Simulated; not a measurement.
# Predicting a coupling of EuZn from a short series in isotropic strain

One exchange coupling of EuZn was computed for several values of isotropic strain. Fit a simple law to all rows but one, and predict the row left out.

Calculated with an electronic-structure code; PBEsol with U = 6 eV on Eu f; plane-wave spin-polarised DFT, collinear, default PAW files, exchange couplings from one run's states.

## (1) The starting structure

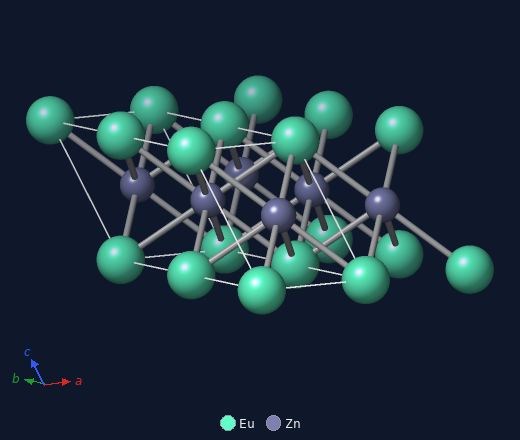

The cell as given, from a free direction (europium green, zinc blue). 2×1×1 cells are drawn. Some periodic images of atoms are drawn too.

Coordinates:

```cif
data_structure
_symmetry_space_group_name_H-M 'Pm-3m'
_symmetry_Int_Tables_number 221
_cell_length_a 3.8080
_cell_length_b 3.8080
_cell_length_c 3.8080
_cell_angle_alpha 90.000
_cell_angle_beta 90.000
_cell_angle_gamma 90.000
_cell_volume 55.22
loop_
_atom_site_label
_atom_site_type_symbol
_atom_site_symmetry_multiplicity
_atom_site_Wyckoff_symbol
_atom_site_fract_x
_atom_site_fract_y
_atom_site_fract_z
_atom_site_occupancy
Eu1 Eu 1 a 0.00000 0.00000 0.00000 1
Zn1 Zn 1 b 0.50000 0.50000 0.50000 1
```

## (2) The reference run

input.yaml reads:

```yaml
crystal:
  lattice:
    - [3.808, 0.0, 0.0]
    - [0.0, 7.616, 0.0]
    - [0.0, 3.808, 3.808]
  atoms:
    - { symbol: Eu, position: [0.0, 0.0, 0.0], spin: 7.0 }
    - { symbol: Eu, position: [0.0, 0.5, 0.0], spin: -7.0 }
    - { symbol: Zn, position: [0.5, 0.0, 0.5] }
    - { symbol: Zn, position: [0.5, 0.5, 0.5] }
magnetization:
  spin_polarized: true
kpoints:
  mp_grid: { grid: [10, 5, 10] }
  band_path:
    path:
      - [0.0, 0.0, 0.0]
      - [0.0, -0.5, 0.0]
      - [0.0, -1.0, -0.5]
      - [0.0, 0.0, 0.0]
      - [-0.5, 0.0, 0.0]
      - [-0.5, -0.5, 0.0]
      - [-0.5, -1.0, -0.5]
    npoints: 11
hamiltonian:
  xc: pbesol
  hubbard:
    sites: [{ species: Eu, l: f, u_eff: 6.0 }]
    projectors: ortho-atomic
scf:
  occupations: { method: fermi_dirac, width: 0.1 }
  lower_state_search: "off"
output:
  write_bands: true
  eigenstates:
    nscf_kmesh: { grid: [10, 5, 10] }
    top_band: c87
    exchange_couplings: { magnetic: [{ species: Eu }] }
checkpoint:
  read: ground.run
```

On the command line:

```sh
> dft run input.yaml --threads 4 --pin off --max-ram 8192MiB --backend cpu --events-out ev --progress --plain --runs-dir out
```

Numbers of over 12 decimals in the logs are rounded to 6 here.

The log of the run:

```text
Engine: dft, aarch64-unknown-linux-gnu
Pseudopotentials: kind: paw
Pseudopotential: Eu, paw, valence charge 17, recommended cutoff 420 eV (normal), Eu.paw
Pseudopotential: Zn, paw, valence charge 12, recommended cutoff 420 eV (normal), Zn.paw
Functional definition: PBEsol
  exchange = pbesol_x
  correlation = pbesol_c
Crystal: 4 atoms, lattice volume = 110.439 Å³
Basis set: ecut = 420 eV, 2101 PW (Γ)
[...]
k-point 1 ↑: bands = [... 25 lower, 7.4921, 7.4929, 9.2261, 10.0911, 10.2974, 10.3956, 11.2102, 12.9270, ... 11 higher]
  k-point 2 ↑: bands = [... 25 lower, 7.4936, 7.5004, 8.3772, 9.8277, 10.4071, 10.5403, 11.5543, 12.4411, ... 11 higher]
  k-point 71 ↓: bands = [... 25 lower, 7.5034, 7.5144, 8.5705, 8.7591, 9.3878, 10.0131, 11.8756, 11.9976, ... 11 higher]
Occupation matrices written to <dir>
[key lines of the parts left out:]
SCF converged after 2 iterations
Magnetization: -0.0000 μB (29.0000 up, 29.0000 down)
Free energy (F): -23890.981048 eV
Fermi energy:    9.474155 eV
```

Run time: 7.5 min. Hardware: 4 threads of Arm Neoverse V2, shared host; peak memory 2.7 GiB; 30 min of CPU time.

The state is antiferromagnetic, the couplings are taken by the formula for constrained moments, and E = −Σ J_ij e_i·e_j over ordered pairs of unit vectors. The series follows the Eu–Eu pairs at 6.60 Å that are the strongest in this run. The other runs scale the cell and the atoms with it by 1 + ε, without relaxing, and converge the same order anew.

## (3) The series

| strain ε (%) | J (meV) | mean-field temperature (K) | largest moment (μB) | cheapest rotation on the mesh | gap |
| --- | --- | --- | --- | --- | --- |
| -4 | 1.131 | 144 | 6.95 | negative | none |
| -2 | ? | ? | ? | ? | ? |
| 0 | 0.8827 | 101 | 6.98 | negative | none |
| +2 | 0.7758 | 86.3 | 7.00 | not negative | none |

The cheapest rotation is the lowest energy of a small turn of the moments; a negative one marks a state that is not the lowest by its couplings. Wanted: J at strain ε = -2 %.

## (4) The fit

J is a net of several terms, and no law is assured; as a first guess try a power of the distance, |J| ∝ d^(−n), a straight line of ln|J| against ln(1 + ε): ln|J| = a + b ln(1 + ε), with n = −b.

| x = ln(1 + ε) | y = ln\|J\| | x − x̄ | y − ȳ | fit |
| --- | --- | --- | --- | --- |
| -0.04082 | 0.1231 | -0.0338 | 0.208 | 0.1243 |
| 0 | -0.1248 | 0.00701 | -0.0396 | -0.1286 |
| 0.01980 | -0.2539 | 0.0268 | -0.169 | -0.2513 |

With x̄ = -0.007006 and ȳ = -0.08518, least squares gives b = Σ(x − x̄)(y − ȳ)/Σ(x − x̄)² = -6.196 and a = ȳ − b x̄ = -0.1286. At x = -0.02020 the line gives y = -0.003410, so J = 0.997 meV.

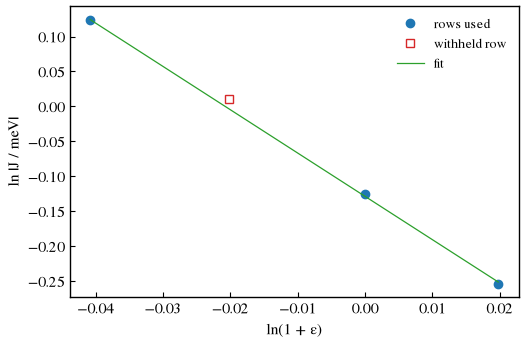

The straight-line fit, with the withheld run beside it.

## (5) Outcome

```
J predicted by the fit                     : 0.997 meV
J of the withheld run                      : 1.01 meV
mean-field temperature of the withheld run : 122 K
largest moment of the withheld run         : 6.97 μB
its cheapest rotation and gap              : negative, none
```

**Reading.** The fit predicts 0.997 meV, and the withheld run gave 1.01 meV: a miss of 1.4 %. The line holds the rows used within 1 % of J. The mean exponent is n = 6.2; between neighbouring rows it runs from 6.1 to 6.5. In 4 of the 4 runs the program gave no Tyablikov temperature (state not lowest and mean unsettled). Where the cheapest rotation is negative the state is not the lowest by its own couplings, or nearly so, and the mean-field temperature can be that of another order; the fit is made on J alone.

What this leaves open: Leaving out the upper third of the empty bands moves the rigid couplings by up to 8.4 % in these runs, a measure of how firm the rows are. Computed site moments are counted inside spheres whose size follows the cell. Atoms were strained with the cell and not relaxed. Couplings of f moments are uncertain: rigid ones can be several times the constrained ones, and both can miss. Temperatures are mean-field values for classical spins, which lie above the model's own transition. Against total energies, these couplings put the other orders at 15 meV («antiferro q=(0,0,1/2) +−», self-consistent 17), 14 meV («ferro +», self-consistent 19) and 23 meV («antiferro q=(1/2,1/2,1/2) +−», self-consistent 23) a magnetic atom above «antiferro q=(0,1/2,1/2) +−» (free energies at a smearing of 0.1 eV; pairs out to 10.8 Å, the last 1 Å of which moves the sums by up to 1.0e-4 meV; q in fractions of the reciprocal vectors of the smallest cell). The cell is a database entry; whether it is the phase that this substance takes at low temperature was not checked, so the results belong to this structure alone. The program's own search for lower states was off in the run that this rests on. The 4f shell is half filled, so it carries no orbital moment to first order.

[Logs and program files are shortened in this print: banners, set-up blocks, solver, clock and traceback lines can be left out without a mark of their own.]

[Logs are printed without paths, hosts, clocks, repeated set-up lines and the standing remarks that a program may print on its own settings, such as how far it seeks lower states.]

[Hosts, paths, dates, database ids (printed as entryN), source tags and the programs' standing remarks are cut or masked in the printed files.]

[Where a cell is said to come from a database of computed structures, the database is the Materials Project.]
